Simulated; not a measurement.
# AgI: electron bands by LDA, RPBE and r²SCAN

AgI in the cubic space group F4̄3m; a = 6.473 Å. The same cell and path were run with LDA, RPBE and r²SCAN. Each set has its zero at its own valence-band top.

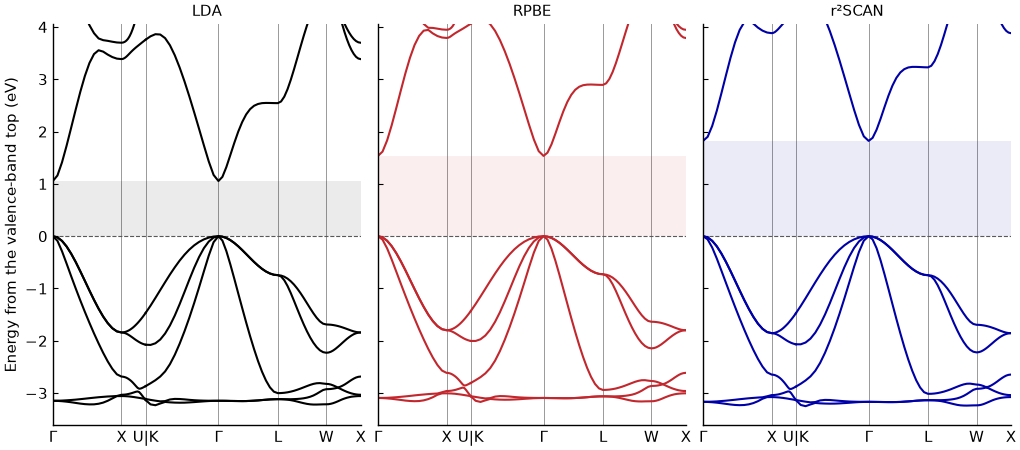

| functional | gap on the path (eV) | smallest vertical gap (eV) | valence top | conduction bottom |
| --- | --- | --- | --- | --- |
| LDA | 1.05 | 1.05 | Γ | Γ |
| RPBE | 1.53 | 1.53 | Γ | Γ |
| r²SCAN | 1.82 | 1.82 | Γ | Γ |

r²SCAN gives the widest gap on this path, 1.82 eV, and LDA the narrowest, 1.05 eV: 0.77 eV apart. Both band edges stay at the same points. Spin–orbit coupling is left out; with I in the crystal it would split and shift some of these bands, gaps included.

Unless a measurement is named, the values are calculated.

What the underlying runs cost (SCF, bands and DOS, AgI, 2 atoms, k-mesh 8×8×8, dense mesh 14×14×14), all on 2 threads of Arm Neoverse V2, shared host:

| level | cutoff | wall time |
| --- | --- | --- |
| LDA | 420 eV | 12 s |
| r2SCAN | 500 eV | 24 s |
| RPBE | 420 eV | 12 s |
